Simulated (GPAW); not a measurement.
## MoS2: converging an optical spectrum

Aim: the k-mesh of the sum at mesh points that the static response and the spectrum of MoS2 need.

Calculated with GPAW 26.7.0; DFT, PBE, plane-wave PAW (GPAW data sets), scalar-relativistic, RPA, optical limit.

## (1) Starting point

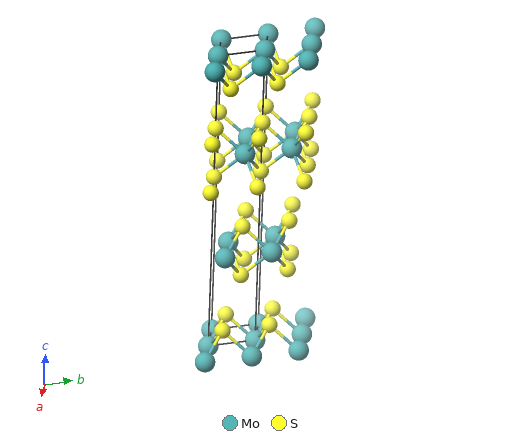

The starting structure, seen slightly off an axis (molybdenum teal, sulfur yellow). 2×2×1 cells are drawn. This picture shows the conventional cell, with its axes. Bonds to atoms that aren't drawn are left out. Some periodic images of atoms are drawn too.

## (2) Ground state

The self-consistent density comes first; it also tells whether there is a gap, which decides the occupations and the need for a Drude term.

gs.py reads:

```python
from ase import Atoms
from ase.dft.bandgap import bandgap
from gpaw import GPAW, PW, FermiDirac

atoms = Atoms(['Mo', 'S', 'S'],
              cell=[[1.579999999983, 0.912213425310, 6.150000000000],
                    [-1.579999999983, 0.912213425310, 6.150000000000],
                    [0.000000000000, -1.824426850620, 6.150000000000]],
              scaled_positions=[[0.000000000000, 0.000000000000, 0.000000000000],
                                [0.417000000000, 0.417000000000, 0.417000000000],
                                [0.250000000000, 0.250000000000, 0.250000000000]],
              pbc=[True, True, True])
atoms.calc = GPAW(mode=PW(550), xc='PBE', kpts={'size': (9, 9, 9), 'gamma': True},
                  occupations=FermiDirac(0.05), maxiter=150, txt='gs.txt')
print('energy (eV)', atoms.get_potential_energy())
print('Fermi level (eV)', atoms.calc.get_fermi_level())
print('valence electrons', atoms.calc.get_number_of_electrons())
print('gap (eV)', bandgap(atoms.calc, output=None)[0])
print('direct gap (eV)', bandgap(atoms.calc, direct=True, output=None)[0])
atoms.calc.write('gs.gpw')
```

The run is started by

```
$ OMP_NUM_THREADS=1 python gs.py
```

Numbers of over 12 decimals in the logs are rounded to 6 here.

What it wrote:

```text
__  _  _
 | _ |_)|_||  |
 |__||  | ||/\| - 26.7.0

Versions:
  Python: 3.12.14
  ASE:    3.29.0
  Numpy:  2.5.5
  Scipy:  1.18.1
  Libxc:  7.0.0

Input parameters:
  mode=PW(ecut=550.0),
  kpts=MonkhorstPack(size=(9, 9, 9), gamma=True),
  maxiter=150,
  occupations=Occupations(name='fermi-dirac', width=0.05, fixmagmom=False),
  xc=XC(name='PBE')

Diagonalizing LCAO Hamiltonian
Converting LCAO to pw mode

       S

[...]
|         18 |        16.430 |     0.000 |
|         19 |        16.823 |     0.000 |

Gap: 0.923 eV
Transition (v -> c):
  (s=0, k=84, n=12, [0.44, 0.44, 0.44]) -> (s=0, k=57, n=13, [0.44, 0.11, -0.22])
Direct/indirect transitions are different
Direct gap: 1.691 eV
Transition at: (s=0, k=57, n=12, [0.44, 0.11, -0.22])

--- standard output ---
energy (eV) -22.054180
Fermi level (eV) 8.734742
valence electrons 26.0
gap (eV) 0.922661
direct gap (eV) 1.691472
[key lines of the parts left out:]
Converged in 10 steps
Free energy:     -22.054181
dipole moment: (-0.000000, 0.000000, -86.180535)  # |e|*Ang
```

It took 2.7 min on 1 thread of Arm Neoverse V1, shared host; peak memory 0.26 GiB.

There is a gap, 0.92 eV on this mesh (points off the mesh can give less), so no carriers' term is needed.

## (3) Bands on a coarser mesh, 5×5×5

The response needs many more empty bands than the density does.

nscf.py reads:

```python
from ase.dft.bandgap import bandgap
from gpaw import GPAW, FermiDirac

calc = GPAW('gs.gpw').fixed_density(kpts={'size': (5, 5, 5), 'gamma': True}, nbands=50, convergence={'bands': 44},
                                    occupations=FermiDirac(0.001), txt='nscf.txt')
print('gap (eV)', bandgap(calc, output=None)[0])
print('direct gap (eV)', bandgap(calc, direct=True, output=None)[0])
print('top band over the Fermi level (eV)', min(calc.get_eigenvalues(kpt=k)[43] for k in range(len(calc.get_ibz_k_points()))) - calc.get_fermi_level())
calc.write('full.gpw', mode='all')
```

The run is started by

```
$ OMP_NUM_THREADS=1 python nscf.py
```

What it wrote:

```text
Diagonalizing LCAO Hamiltonian
Converting LCAO to pw mode
convergence criteria:
- Maximum integral of absolute [eigenst]ate change: 4e-08 eV^2 / valence electron
maximum number of iterations: 150

SCF iterations
|iter     |      energy | eigst |  dens |
|iter:   1||             | +3.56 |       |
|iter:   2||             | +2.22 |       |
|iter:   3||             | +1.19 |       |
[...]
|iter:  11||             | -6.34 |       |
|iter:  12||             | -7.14 |       |
|iter:  13||             | -7.60c|       |
SCF steps: 13
  __  _  _
 | _ |_)|_||  |
 |__||  | ||/\| - 26.7.0

Versions:
  Python: 3.12.14
  ASE:    3.29.0
  Numpy:  2.5.5
  Scipy:  1.18.1
  Libxc:  7.0.0

Input parameters:
  mode=PW(ecut=550.0),
  convergence={'bands': 44},
  gpts=array([35, 35, 35]),
  kpts=MonkhorstPack(size=(5, 5, 5), gamma=True),
  maxiter=150,
  nbands=50,
  occupations=Occupations(name='fermi-dirac', width=0.001, fixmagmom=False),
  parallel={},
  xc=XC(name='PBE')

--- standard output ---
gap (eV) 0.992620
direct gap (eV) 2.141182
top band over the Fermi level (eV) 29.778435
```

It took 1.7 min on 1 thread; peak memory 0.24 GiB.

## (4) Spectrum

A change of the response mesh tests the sum over the zone.

df.py reads:

```python
from gpaw.response.df import DielectricFunction

df = DielectricFunction('full.gpw', frequencies={'type': 'nonlinear', 'domega0': 0.03, 'omega2': 8},
                        ecut=70,
                        eta=0.12,
                        nbands=44,
                        txt='df.txt')
for direction in ['x']:
    df.get_dielectric_function(xc='RPA', direction=direction, filename=f'df_{direction}.csv')
```

The run is started by

```
$ OMP_NUM_THREADS=1 python df.py
```

What it wrote:

```text
Using integrator: PointIntegrator
NonLinearFrequencyDescriptor(from 0.000 to 93.938 eV, 535 points)
Nonperiodic BCs:  [False False False]
Using integrator: PointIntegrator
NonLinearFrequencyDescriptor(from 0.000 to 93.938 eV, 535 points)
Nonperiodic BCs:  [False False False]

Calculating chi0 body with:
    Ground state adapter containing:
    Number of spins: 1
    Number of kpoints: 125
    Number of irreducible kpoints: 19
    Number of completely occupied states: 13
    Number of partially occupied states: 13

    Linear response parametrization:
    q_c: [0.0, 0.0, 0.0]
[...]
Calculating chi0 optical extensions with:
    Ground state adapter containing:
    Number of spins: 1
    Number of kpoints: 125
    Number of irreducible kpoints: 19
    Number of completely occupied states: 13
    Number of partially occupied states: 13

    Linear response parametrization:
    Number of frequency points: 535
    Planewave cutoff: 70.0
    Number of bands: 44
    Number of planewaves: 69
    Broadening (eta): 0.12
Integrating chi0 head and wings.

Symmetries of q_c:
    Direct symmetries (Uq -> q): 6
    Indirect symmetries (TUq -> q): 6
In total 12 allowed symmetries.

19 groups of equivalent kpoints. 84.8% reduction.

Integral kind: spectral function wings
```

It took 19 s on 1 thread; peak memory 0.37 GiB.

The Im ε, E ∥ x has structure finer than the step of the table below, so its rows give means over 1 eV, whole bins alone (the curve runs from 0 to 14.0 eV). Peaks (eV: height): 2.4: 21.9, 3.2: 23.5, 4.3: 16.8, 10.4: 5.75.

Sum at mesh points, not converged in k; values under the direct gap are tails of Lorentzian lines. The Im ε, E ∥ x by photon energy; means over each step:

```
photon energy (eV)  Im ε, E ∥ x
                 1        0.384
                 2         7.35
                 3         19.1
                 4         13.1
                 5         9.62
                 6         7.15
                 7         4.85
                 8         3.12
                 9         2.92
                10         3.58
                11         3.32
                12         2.75
                13         2.27
```

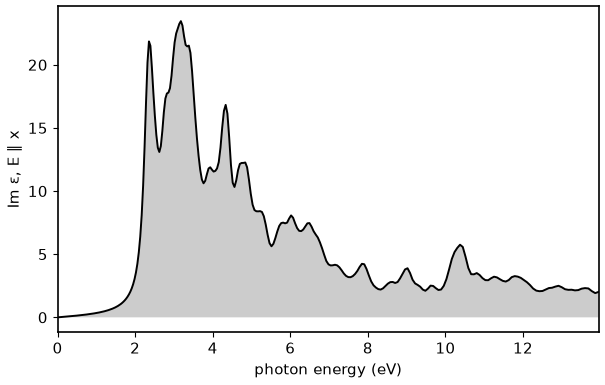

Im ε, E ∥ x, plotted against photon energy.

## (5) K-mesh of the sum at mesh points

A plain sum over mesh points converges slowly, because sharp features of the joint density of states are sampled at few places.

df.py is that of step 4.

Each run of this series follows a band step on its own mesh, and only the first axis is run.

```csv
k-mesh of the sum at mesh points,electronic dielectric constant ε∞ along x,against the last (%),curve against the last (%),time,memory (GiB)
5×5×5,13.56,+0.32,16.9,2 min,0.37
6×6×6,13.97,+3.32,19.1,3.3 min,0.38
7×7×7,13.34,-1.30,15.5,4.5 min,0.38
9×9×9,13.64,+0.90,10.4,8.6 min,0.39
10×10×10,13.52,+0.00,0.0,12 min,0.39
```

The curve's departure is the area between Im ε of a run and of the last, over the area under the last, as far as both reach. Times are for 1 thread of Arm Neoverse V1, shared host, the bands' step included.

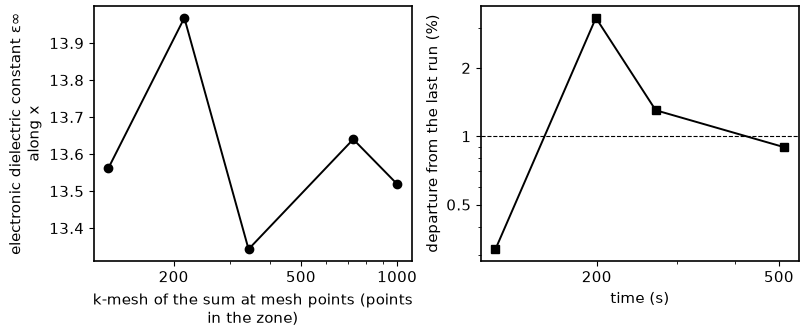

The result against the k-mesh of the sum at mesh points, and its departure from the last run against time; the dashed line marks 1 %.

The Im ε has structure finer than the step of the table below, so its rows give means over 1 eV, whole bins alone (the curve runs from 0 to 14.0 eV). Peaks (eV: height): 5×5×5 2.4: 21.9, 3.2: 23.5, 4.3: 16.8, 10.4: 5.75; 7×7×7 3.1: 23.9, 4.7: 15.9; 10×10×10 2.9: 25.0, 10.4: 4.98.

The runs together. The Im ε by photon energy; means over each step:

| photon energy (eV) | 5×5×5 | 7×7×7 | 10×10×10 |
| --- | --- | --- | --- |
| 1 | 0.384 | 0.363 | 0.423 |
| 2 | 7.35 | 5.11 | 5.82 |
| 3 | 19.1 | 20.7 | 19.7 |
| 4 | 13.1 | 11.9 | 13.8 |
| 5 | 9.62 | 11.4 | 9.84 |
| 6 | 7.15 | 6.57 | 6.99 |
| 7 | 4.85 | 5.08 | 4.92 |
| 8 | 3.12 | 2.95 | 3.01 |
| 9 | 2.92 | 2.34 | 2.36 |
| 10 | 3.58 | 3.52 | 3.73 |
| 11 | 3.32 | 3.83 | 3.54 |
| 12 | 2.75 | 3.02 | 3.21 |
| 13 | 2.27 | 2.41 | 2.20 |

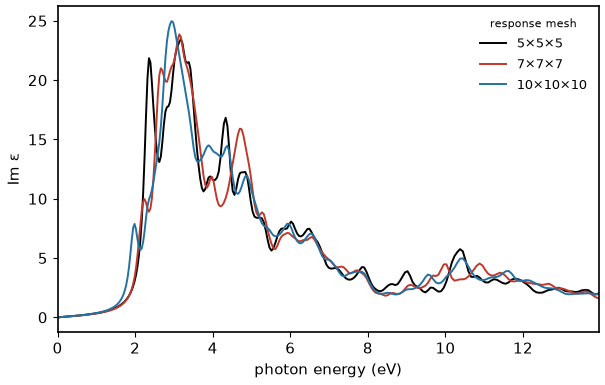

Im ε, plotted against photon energy.

From 9×9×9 on, the result stays within 1 % of the last run, at 71 % of its time. The series swings rather than settles, so this agreement can be chance. The curve still moves by 10 % between the last two runs.

## (6) Results

| Quantity | Value |
| --- | --- |
| k-mesh of the sum at mesh points | 9×9×9 (13.64, 8.6 min) |

Settings that hold the static response within 1 %: k-mesh of the sum at mesh points: 9×9×9. The cheapest run is off by 0.3 %. The other settings weren't varied here. Convergence concerns the numerics only. Excitons and phonon-assisted transitions are missing; PBE gaps are as a rule too small, which pulls the onset down and ε∞ up. In this version of GPAW the matrix elements of the optical limit are incomplete, which can lower ε − 1 by up to a tenth where first-row anions or d states rule, and shift it by more in d metals. In the base run the sum runs over mesh points 0.46 Å⁻¹ apart with no interpolation, so peaks are partly noise of the mesh, and static values can be far off. Besides steps told in other documents, this task had 3 steps that ran out of time; those not told in a step above aren't shown.

[Machine, clock and banner lines and Python warnings are left out of the logs.]

[Logs are printed without paths, hosts, clocks, repeated set-up lines and the standing remarks that a program may print on its own settings, such as how far it seeks lower states.]

[Hosts, paths, dates, database ids (printed as entryN), source tags and the programs' standing remarks are cut or masked in the printed files.]
